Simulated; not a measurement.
**Geometry relaxation of C₇O (part 1 of 3)**

System: C₇O (slab, 8 atoms in the cell).
Method: DFT PBE+D3(BJ), scalar-relativistic, plane waves, PAW, no spin polarisation.

The structure derives from a Materials Project entry. The input holds or restrains some coordinates. Forces given for the steps count only the free coordinates. It belongs to a series of runs on one base structure; here: CO put at a bridge C-C site.

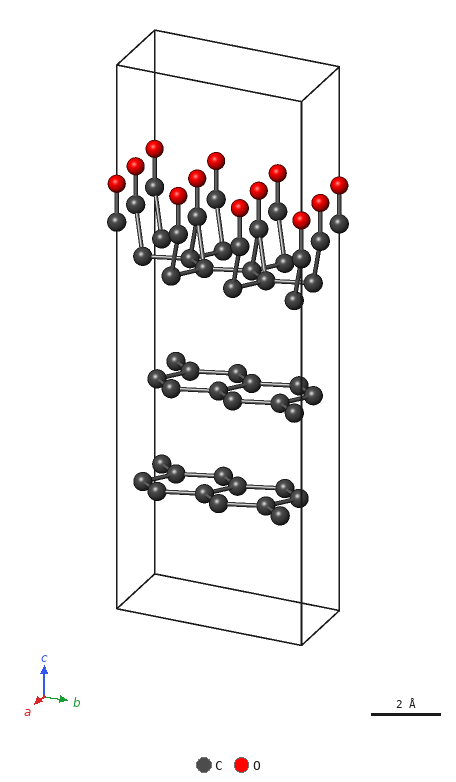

Figure 1. The input geometry (ball-and-stick view of the 2 × 3 repeat of the cell, with the vacuum cut short, seen slightly off an axis). An atom can appear more than once, as a periodic image. Near neighbours in the periodic cell (some may lie outside the picture): C has 3 C at 1.42 Å; C has 4 C at 1.42 to 1.57 Å; C has 2 C at 1.57 Å and 1 O at 1.15 Å; O has 1 C at 1.15 Å.

Input file
```yaml
crystal:
  lattice:
    - [2.4649373942, 0.0, 0.0]
    - [1.2324826688, 2.1346903355, 0.0]
    - [0.0, 0.0, 26.898660793]
  atoms:
    - { symbol: C, position: [0.1656238015, 0.1656238015, 0.3160008621] }
    - { symbol: C, position: [0.4989565371, 0.4989565371, 0.3160294754] }
    - { symbol: C, position: [0.4979139708, 0.4979139708, 0.4414325924] }
    - { symbol: C, position: [0.8312467065, 0.8312467065, 0.4414612058] }
    - { symbol: C, position: [0.8302041402, 0.8302041402, 0.5668643227] }
    - { symbol: C, position: [0.1635368758, 0.1635368758, 0.5668929361] }
    - { symbol: C, position: [0.996870508, -0.003129492, 0.6189401369] }
    - { symbol: O, position: [0.996870508, -0.003129492, 0.6616931947] }
basis:
  ecutwfc: 420
kpoints:
  mp_grid: { grid: [12, 12, 1] }
hamiltonian:
  xc: pbe
  dispersion: d3bj
scf:
  occupations: { method: gaussian, width: 0.05 }
output:
  forces: true
  eigenvalues: true
  write_density: true
  write_potential: true
  elf: true
  volumetric_format: npy
relax:
  adjacent_minimum: "off"
  f_tol: 0.03
  max_steps: 70
  constraints: [{ sites: [0, 1] }]
efield:
  axis: 3
  dipole_correction: true
  ramp_width: 0.04
```

Launched with:
```bash
dft run input.yaml --threads 1 --pin off --max-ram 2560MiB --backend cpu --events-out ev --progress --plain --runs-dir out
```

Log
```
Engine: dft, x86_64-unknown-linux-gnu
Pseudopotentials: kind: paw
Pseudopotential: C, paw, valence charge 4, recommended cutoff 420 eV (normal), C.paw
Pseudopotential: O, paw, valence charge 6, recommended cutoff 420 eV (normal), O.paw
Functional definition: PBE
  parameter kappa = 0.804
  parameter beta = 0.06672455060314922
  exchange = pbe_x(kappa = kappa, mu = beta*pi^2/3)
  correlation = pbe_c(beta = beta)
Crystal: 8 atoms, lattice volume = 141.537 Å³
Basis set: ecut = 420 eV, 2687 PW (Γ), exchange–correlation on 36×36×360 points (8 copies of the dense FFT grid, shifted against one another)
Bands: 25, of which v1, the nominal top of the filled ones, is band 17 counted from 1 (16 counted from 0)
Symmetry: 2 space group operations
Space group: Cm (ITA 8), of the structure as read, at distance tolerance 5.2e-5 Å
k-points: 43 of 144 (time reversal used)
Non-local potential: C, projectors of the file, l = 0: 2, l = 1: 2, l = 2: 1
Non-local potential: O, projectors of the file, l = 0: 2, l = 1: 2, l = 2: 1
PAW form: soft (Blöchl's): semilocal exchange-correlation on the pseudo side does not see the compensation charge
PAW one-centre angular grid: C, 110 points (default); XC on 64 Gauss nodes
PAW one-centre angular grid: O, 110 points (default); XC on 64 Gauss nodes
Initial density: superposition of atomic densities (neutral atoms: chi_scale 0, normalization atom), corrected by the library's trained network
Initial wavefunctions: pseudopotential atomic-orbital guess
Functional: x = pbe(κ = 0.804, μ = 0.2195149727645171), c = pbe(β = 0.06672455060314922)
SCF iter   1: F=—  HF=-2318.853510 eV  |F-HF|=—  |Δ(HF+E_count)|=         —  Δρ=1.07e-2  dr2=2.62e-1  ethr=1.77e-3  p=-0.106 e·Å  D=-1.35e-1 V/Å  ΔV_dip=3.63 eV  dr2_dipole=1.19e-1  V_vac-E_F(+/−)=7.07/3.44 eV  ⟨swp⟩=9.0  Hψ=6870  notcnv=0  defer=28
efield: sawtooth ramp at fractional position 0.9688 (placed from the atoms, in the widest stretch of the axis that holds none; the zero of the levels goes with the place), width 0.0400; the density the first Hamiltonian is built on has a dipole p = -0.106 e·Å; the dipole correction subtracts the counter field D = -1.35e-1 V/Å, which shifts the + side's vacuum level by +3.63 eV against the − side's; the planar-averaged density in the ramp window peaks in size at 3.1e-5 e/Å³
preconditioner: auto → LDOS  [metal: Δε(μ)=0.046 eV  Ē_g=15.692 eV  σ=0.050 eV  W_gap=0.48  n_scr=18 (ndim 8)  ℏωp=18.2 eV  f_vac=0.540  D(μ)=1.96/eV (n_scr^D=12)  β→1.0]
SCF iter   2: F=—  HF=-2318.826253 eV  |F-HF|=—  |Δ(HF+E_count)|=   2.73e-2  Δρ=3.78e-3  dr2=6.00e-2  ethr=7.72e-4  p=-0.072 e·Å  D=-9.16e-2 V/Å  ΔV_dip=2.46 eV  dr2_dipole=2.31e-2  V_vac-E_F(+/−)=5.79/3.33 eV  ⟨swp⟩=2.9  Hψ=2163  notcnv=0  defer=130
SCF iter   3: F=—  HF=-2319.334963 eV  |F-HF|=—  |Δ(HF+E_count)|=   5.09e-1  Δρ=1.99e-2  dr2=1.63e1  ethr=1.76e-4  p=0.052 e·Å  D=6.68e-2 V/Å  ΔV_dip=-1.80 eV  dr2_dipole=8.50e0  V_vac-E_F(+/−)=5.39/7.18 eV  ⟨swp⟩=5.1  Hψ=3216  notcnv=0  defer=118  recentre
SCF iter   4: F=—  HF=-2318.817171 eV  |F-HF|=—  |Δ(HF+E_count)|=   5.18e-1  Δρ=1.49e-3  dr2=3.54e-2  ethr=1.76e-4  p=-0.067 e·Å  D=-8.59e-2 V/Å  ΔV_dip=2.31 eV  dr2_dipole=2.01e-2  V_vac-E_F(+/−)=5.89/3.58 eV  ⟨swp⟩=3.3  Hψ=2288  notcnv=0  defer=137
SCF iter   5: F=—  HF=-2318.811618 eV  |F-HF|=—  |Δ(HF+E_count)|=   5.55e-3  Δρ=8.21e-4  dr2=2.48e-2  ethr=1.04e-4  p=-0.055 e·Å  D=-7.01e-2 V/Å  ΔV_dip=1.88 eV  dr2_dipole=1.27e-2  V_vac-E_F(+/−)=5.76/3.88 eV  ⟨swp⟩=1.8  Hψ=1479  notcnv=0  defer=138
SCF iter   6: F=—  HF=-2318.810154 eV  |F-HF|=—  |Δ(HF+E_count)|=   1.46e-3  Δρ=7.21e-4  dr2=2.01e-2  ethr=7.29e-5  p=-0.053 e·Å  D=-6.77e-2 V/Å  ΔV_dip=1.82 eV  dr2_dipole=1.09e-2  V_vac-E_F(+/−)=5.75/3.93 eV  ⟨swp⟩=1.1  Hψ=1223  notcnv=0  defer=138
SCF iter   7: F=—  HF=-2318.808310 eV  |F-HF|=—  |Δ(HF+E_count)|=   1.84e-3  Δρ=6.12e-4  dr2=1.49e-2  ethr=5.90e-5  p=-0.048 e·Å  D=-6.19e-2 V/Å  ΔV_dip=1.67 eV  dr2_dipole=7.62e-3  V_vac-E_F(+/−)=5.75/4.08 eV  ⟨swp⟩=1.2  Hψ=963  notcnv=0  defer=138
SCF iter   8: F=—  HF=-2318.808098 eV  |F-HF|=—  |Δ(HF+E_count)|=   2.12e-4  Δρ=9.44e-4  dr2=1.31e-2  ethr=4.37e-5  p=-0.044 e·Å  D=-5.58e-2 V/Å  ΔV_dip=1.50 eV  dr2_dipole=6.14e-3  V_vac-E_F(+/−)=5.73/4.22 eV  ⟨swp⟩=1.4  Hψ=1185  notcnv=0  defer=139
SCF iter   9: F=—  HF=-2318.807558 eV  |F-HF|=—  |Δ(HF+E_count)|=   5.40e-4  Δρ=2.31e-4  dr2=5.65e-4  ethr=3.86e-5  p=-0.045 e·Å  D=-5.80e-2 V/Å  ΔV_dip=1.56 eV  dr2_dipole=2.36e-4  V_vac-E_F(+/−)=5.74/4.17 eV  ⟨swp⟩=1.1  Hψ=1217  notcnv=0  defer=138
SCF iter  10: F=—  HF=-2318.807602 eV  |F-HF|=—  |Δ(HF+E_count)|=   4.32e-5  Δρ=2.68e-4  dr2=2.56e-3  ethr=1.66e-6  p=-0.046 e·Å  D=-5.94e-2 V/Å  ΔV_dip=1.60 eV  dr2_dipole=1.33e-3  V_vac-E_F(+/−)=5.74/4.15 eV  ⟨swp⟩=1.9  Hψ=1184  notcnv=0  defer=138
SCF iter  11: F=—  HF=-2318.807581 eV  |F-HF|=—  |Δ(HF+E_count)|=   2.09e-5  Δρ=2.53e-4  dr2=1.99e-3  ethr=1.66e-6  p=-0.046 e·Å  D=-5.91e-2 V/Å  ΔV_dip=1.59 eV  dr2_dipole=1.00e-3  V_vac-E_F(+/−)=5.74/4.15 eV  ⟨swp⟩=1.1  Hψ=938  notcnv=0  defer=138
SCF iter  12: F=—  HF=-2318.807556 eV  |F-HF|=—  |Δ(HF+E_count)|=   2.48e-5  Δρ=2.02e-4  dr2=1.17e-3  ethr=1.66e-6  p=-0.046 e·Å  D=-5.89e-2 V/Å  ΔV_dip=1.58 eV  dr2_dipole=5.95e-4  V_vac-E_F(+/−)=5.74/4.16 eV  ⟨swp⟩=1.0  Hψ=935  notcnv=0  defer=138
SCF iter  13: F=—  HF=-2318.807525 eV  |F-HF|=—  |Δ(HF+E_count)|=   3.05e-5  Δρ=5.25e-5  dr2=7.66e-5  ethr=1.66e-6  p=-0.046 e·Å  D=-5.84e-2 V/Å  ΔV_dip=1.57 eV  dr2_dipole=3.93e-5  V_vac-E_F(+/−)=5.74/4.17 eV  ⟨swp⟩=1.0  Hψ=935  notcnv=0  defer=138
SCF iter  14: F=-2318.807518 eV  HF=-2318.807523 eV  |F-HF|=4.69e-6  |Δ(HF+E_count)|=   2.61e-6  Δρ=1.19e-5  dr2=3.23e-6  ethr=6.62e-8  p=-0.046 e·Å  D=-5.83e-2 V/Å  ΔV_dip=1.57 eV  dr2_dipole=1.72e-6  V_vac-E_F(+/−)=5.74/4.17 eV  ⟨swp⟩=22.0  Hψ=10748  notcnv=0
SCF 1 converged in 14 iterations: F = -2318.807518 eV  dr2 = 3.23e-6
  greatest PAW one-centre occupation: 0.895 electrons in one spin orbital (limit 2), on the O atom at site 7 (counted from 0), in its partial waves of l = 0
relax step   1: F+E_penalty+E_count = -2318.80751809 eV  Δ(F+E_penalty+E_count) = +0.000e0 eV  max|allowed force component| = 3.964e0 eV/Å  Δτ_max = 0.0000 Å  (14 SCF iters, dr2 threshold 2.25e-5 eV, accepted)
Initial density: handed on by an earlier stage of this run
Initial wavefunctions: those handed on with the density
iter 1 solved again at ethr=2.88e-3 eV; its pass at ethr=3.10e-3 eV (dr2=9.81e-1 eV) is discarded
SCF iter   1: F=—  HF=-2319.165004 eV  |F-HF|=—  |Δ(HF+E_count)|=         —  Δρ=3.03e-2  dr2=9.86e-1  ethr=2.88e-3  p=-0.046 e·Å  D=-5.83e-2 V/Å  ΔV_dip=1.57 eV  dr2_dipole=5.64e-3  V_vac-E_F(+/−)=5.79/4.22 eV  ⟨swp⟩=1.0  Hψ=6105  notcnv=0  defer=12
efield: sawtooth ramp at fractional position 0.9688 (handed on by an earlier solve), width 0.0400; the density the first Hamiltonian is built on has a dipole p = -0.046 e·Å; the dipole correction subtracts the counter field D = -5.83e-2 V/Å, which shifts the + side's vacuum level by +1.57 eV against the − side's; the planar-averaged density in the ramp window peaks in size at 5.3e-7 e/Å³
preconditioner: auto → LDOS  [metal: Δε(μ)=0.004 eV  Ē_g=15.633 eV  σ=0.050 eV  W_gap=0.05  n_scr=18 (ndim 8)  ℏωp=18.2 eV  f_vac=0.545  D(μ)=2.04/eV (n_scr^D=12)  β→1.0]
SCF iter   2: F=—  HF=-2319.272969 eV  |F-HF|=—  |Δ(HF+E_count)|=   1.08e-1  Δρ=1.74e-2  dr2=1.38e0  ethr=2.88e-3  p=-0.048 e·Å  D=-6.20e-2 V/Å  ΔV_dip=1.67 eV  dr2_dipole=3.74e-4  V_vac-E_F(+/−)=5.95/4.28 eV  ⟨swp⟩=3.4  Hψ=2253  notcnv=0  defer=22
SCF iter   3: F=—  HF=-2318.890335 eV  |F-HF|=—  |Δ(HF+E_count)|=   3.83e-1  Δρ=3.22e-3  dr2=2.52e-2  ethr=2.88e-3  p=-0.053 e·Å  D=-6.71e-2 V/Å  ΔV_dip=1.81 eV  dr2_dipole=5.52e-4  V_vac-E_F(+/−)=5.97/4.16 eV  ⟨swp⟩=2.8  Hψ=2168  notcnv=0  defer=137
SCF iter   4: F=—  HF=-2318.885270 eV  |F-HF|=—  |Δ(HF+E_count)|=   5.07e-3  Δρ=7.45e-4  dr2=5.14e-4  ethr=7.40e-5  p=-0.050 e·Å  D=-6.45e-2 V/Å  ΔV_dip=1.73 eV  dr2_dipole=3.25e-5  V_vac-E_F(+/−)=5.96/4.22 eV  ⟨swp⟩=2.4  Hψ=1757  notcnv=0  defer=147
SCF iter   5: F=—  HF=-2318.885348 eV  |F-HF|=—  |Δ(HF+E_count)|=   7.86e-5  Δρ=3.05e-4  dr2=1.45e-4  ethr=1.51e-6  p=-0.051 e·Å  D=-6.50e-2 V/Å  ΔV_dip=1.75 eV  dr2_dipole=3.54e-6  V_vac-E_F(+/−)=5.96/4.22 eV  ⟨swp⟩=2.2  Hψ=1676  notcnv=0  defer=146
SCF iter   6: F=—  HF=-2318.885346 eV  |F-HF|=—  |Δ(HF+E_count)|=   2.55e-6  Δρ=1.71e-4  dr2=4.15e-5  ethr=2.94e-7  p=-0.051 e·Å  D=-6.49e-2 V/Å  ΔV_dip=1.74 eV  dr2_dipole=8.60e-7  V_vac-E_F(+/−)=5.96/4.22 eV  ⟨swp⟩=23.1  Hψ=12434  notcnv=0
SCF iter   7: F=-2318.885344 eV  HF=-2318.885346 eV  |F-HF|=2.65e-6  |Δ(HF+E_count)|=   5.94e-7  Δρ=6.67e-5  dr2=9.36e-6  ethr=1.22e-7  p=-0.051 e·Å  D=-6.48e-2 V/Å  ΔV_dip=1.74 eV  dr2_dipole=1.14e-6  V_vac-E_F(+/−)=5.97/4.22 eV  ⟨swp⟩=16.5  Hψ=10888  notcnv=0
SCF 2 converged in 7 iterations: F = -2318.885344 eV  dr2 = 9.36e-6
  Residual-converged pass: ⟨swp⟩=1.0  Hψ=1248  notcnv=0  max |occ|·‖R‖ = 7.0e-9 eV (tolerance 1.0e-8 eV)  dr2=9.36e-6  dr2_onsite=6.27e-8  max |Δocc| = 2.0e-10
  greatest PAW one-centre occupation: 0.893 electrons in one spin orbital (limit 2), on the O atom at site 7 (counted from 0), in its partial waves of l = 0
relax step   2: F+E_penalty+E_count = -2318.88534360 eV  Δ(F+E_penalty+E_count) = -7.783e-2 eV  max|allowed force component| = 6.978e-1 eV/Å  Δτ_max = 0.1949 Å  (7 SCF iters, dr2 threshold 1.00e-4 eV, accepted)
[... from here on the SCF iterations and repeated set-up lines of each step are left out, up to the last step ...]
SCF 3 converged in 12 iterations: F = -2318.890424 eV  dr2 = 1.75e-5
relax step   3: F+E_penalty+E_count = -2318.89042449 eV  Δ(F+E_penalty+E_count) = -5.081e-3 eV  max|allowed force component| = 3.133e-1 eV/Å  Δτ_max = 0.1988 Å  (12 SCF iters, dr2 threshold 3.04e-5 eV, accepted)
SCF 4 converged in 9 iterations: F = -2318.891487 eV  dr2 = 6.41e-8
relax step   4: F+E_penalty+E_count = -2318.89148657 eV  Δ(F+E_penalty+E_count) = -1.062e-3 eV  max|allowed force component| = 3.888e-1 eV/Å  Δτ_max = 0.0558 Å  (9 SCF iters, dr2 threshold 6.13e-6 eV, accepted)
SCF 5 converged in 7 iterations: F = -2318.895749 eV  dr2 = 7.50e-6
relax step   5: F+E_penalty+E_count = -2318.89574894 eV  Δ(F+E_penalty+E_count) = -4.262e-3 eV  max|allowed force component| = 2.202e-1 eV/Å  Δτ_max = 0.0794 Å  (7 SCF iters, dr2 threshold 3.05e-5 eV, accepted)
SCF 6 converged in 7 iterations: F = -2318.909867 eV  dr2 = 1.66e-6
relax step   6: F+E_penalty+E_count = -2318.90986724 eV  Δ(F+E_penalty+E_count) = -1.412e-2 eV  max|allowed force component| = 7.248e-1 eV/Å  Δτ_max = 0.1954 Å  (7 SCF iters, dr2 threshold 1.56e-5 eV, accepted)
SCF 7 converged in 8 iterations: F = -2318.956105 eV  dr2 = 2.53e-6
relax step   7: F+E_penalty+E_count = -2318.95610460 eV  Δ(F+E_penalty+E_count) = -4.624e-2 eV  max|allowed force component| = 2.524e0 eV/Å  Δτ_max = 0.1949 Å  (8 SCF iters, dr2 threshold 1.00e-4 eV, accepted)
SCF 8 converged in 11 iterations: F = -2319.119564 eV  dr2 = 1.90e-6
relax step   8: F+E_penalty+E_count = -2319.11956351 eV  Δ(F+E_penalty+E_count) = -1.635e-1 eV  max|allowed force component| = 4.093e0 eV/Å  Δτ_max = 0.1946 Å  (11 SCF iters, dr2 threshold 1.00e-4 eV, accepted)
SCF 9 converged in 9 iterations: F = -2319.477413 eV  dr2 = 6.55e-6
relax step   9: F+E_penalty+E_count = -2319.47741304 eV  Δ(F+E_penalty+E_count) = -3.578e-1 eV  max|allowed force component| = 3.227e0 eV/Å  Δτ_max = 0.1930 Å  (9 SCF iters, dr2 threshold 1.00e-4 eV, accepted)
SCF 10 converged in 7 iterations: F = -2319.830492 eV  dr2 = 1.37e-6
relax step  10: F+E_penalty+E_count = -2319.83049172 eV  Δ(F+E_penalty+E_count) = -3.531e-1 eV  max|allowed force component| = 1.047e0 eV/Å  Δτ_max = 0.2000 Å  (7 SCF iters, dr2 threshold 1.00e-4 eV, accepted)
SCF 11 converged in 7 iterations: F = -2319.992745 eV  dr2 = 3.56e-6
relax step  11: F+E_penalty+E_count = -2319.99274536 eV  Δ(F+E_penalty+E_count) = -1.623e-1 eV  max|allowed force component| = 1.511e0 eV/Å  Δτ_max = 0.1944 Å  (7 SCF iters, dr2 threshold 1.00e-4 eV, accepted)
SCF 12 converged in 8 iterations: F = -2320.125290 eV  dr2 = 1.27e-5
relax step  12: F+E_penalty+E_count = -2320.12528993 eV  Δ(F+E_penalty+E_count) = -1.325e-1 eV  max|allowed force component| = 7.618e-1 eV/Å  Δτ_max = 0.1927 Å  (8 SCF iters, dr2 threshold 1.00e-4 eV, accepted)
SCF 13 converged in 6 iterations: F = -2320.213680 eV  dr2 = 8.04e-6
relax step  13: F+E_penalty+E_count = -2320.21368048 eV  Δ(F+E_penalty+E_count) = -8.839e-2 eV  max|allowed force component| = 1.391e0 eV/Å  Δτ_max = 0.2000 Å  (6 SCF iters, dr2 threshold 1.00e-4 eV, accepted)
SCF 14 converged in 8 iterations: F = -2320.331008 eV  dr2 = 7.20e-6
relax step  14: F+E_penalty+E_count = -2320.33100820 eV  Δ(F+E_penalty+E_count) = -1.173e-1 eV  max|allowed force component| = 2.348e0 eV/Å  Δτ_max = 0.1951 Å  (8 SCF iters, dr2 threshold 1.00e-4 eV, accepted)
SCF 15 converged in 10 iterations: F = -2320.539859 eV  dr2 = 3.02e-6
relax step  15: F+E_penalty+E_count = -2320.53985909 eV  Δ(F+E_penalty+E_count) = -2.089e-1 eV  max|allowed force component| = 3.788e0 eV/Å  Δτ_max = 0.1941 Å  (10 SCF iters, dr2 threshold 1.00e-4 eV, accepted)
SCF 16 converged in 10 iterations: F = -2320.922037 eV  dr2 = 1.22e-5
relax step  16: F+E_penalty+E_count = -2320.92203711 eV  Δ(F+E_penalty+E_count) = -3.822e-1 eV  max|allowed force component| = 5.221e0 eV/Å  Δτ_max = 0.1932 Å  (10 SCF iters, dr2 threshold 1.00e-4 eV, accepted)
SCF 17 converged in 6 iterations: F = -2321.302954 eV  dr2 = 4.51e-5
relax step  17: F+E_penalty+E_count = -2321.30295414 eV  Δ(F+E_penalty+E_count) = -3.809e-1 eV  max|allowed force component| = 5.608e0 eV/Å  Δτ_max = 0.1944 Å  (6 SCF iters, dr2 threshold 1.00e-4 eV, accepted)
SCF 18 converged in 7 iterations: F = -2321.648781 eV  dr2 = 2.18e-6
relax step  18: F+E_penalty+E_count = -2321.64878053 eV  Δ(F+E_penalty+E_count) = -3.458e-1 eV  max|allowed force component| = 3.960e0 eV/Å  Δτ_max = 0.1951 Å  (7 SCF iters, dr2 threshold 1.00e-4 eV, accepted)
SCF 19 converged in 7 iterations: F = -2321.805148 eV  dr2 = 1.23e-5
relax step  19: F+E_penalty+E_count = -2321.80514810 eV  Δ(F+E_penalty+E_count) = -1.564e-1 eV  max|allowed force component| = 3.083e0 eV/Å  Δτ_max = 0.2000 Å  (7 SCF iters, dr2 threshold 1.00e-4 eV, accepted)
SCF 20 converged in 6 iterations: F = -2321.895376 eV  dr2 = 1.37e-5
relax step  20: F+E_penalty+E_count = -2321.89537571 eV  Δ(F+E_penalty+E_count) = -9.023e-2 eV  max|allowed force component| = 1.316e0 eV/Å  Δτ_max = 0.2000 Å  (6 SCF iters, dr2 threshold 1.00e-4 eV, accepted)
SCF 21 converged in 6 iterations: F = -2321.928402 eV  dr2 = 1.46e-5
relax step  21: F+E_penalty+E_count = -2321.92840202 eV  Δ(F+E_penalty+E_count) = -3.303e-2 eV  max|allowed force component| = 2.112e-1 eV/Å  Δτ_max = 0.2000 Å  (6 SCF iters, dr2 threshold 1.00e-4 eV, accepted)
SCF 22 converged in 9 iterations: F = -2321.945543 eV  dr2 = 9.29e-9
relax step  22: F+E_penalty+E_count = -2321.94554294 eV  Δ(F+E_penalty+E_count) = -1.714e-2 eV  max|allowed force component| = 8.599e-2 eV/Å  Δτ_max = 0.2000 Å  (9 SCF iters, dr2 threshold 2.79e-6 eV, accepted)
SCF 23 converged in 10 iterations: F = -2321.956423 eV  dr2 = 6.30e-9
relax step  23: F+E_penalty+E_count = -2321.95642285 eV  Δ(F+E_penalty+E_count) = -1.088e-2 eV  max|allowed force component| = 1.791e-1 eV/Å  Δτ_max = 0.1950 Å  (10 SCF iters, accepted)
SCF 24 converged in 10 iterations: F = -2321.959677 eV  dr2 = 6.39e-8
```

The PBE+D3(BJ) relaxation behind this (8 atoms in its input) took 5 min of wall time on one thread of Intel Xeon 6975P-C (Granite Rapids), with a peak memory of 0.46 GiB. The host was shared, and the program was a development build.
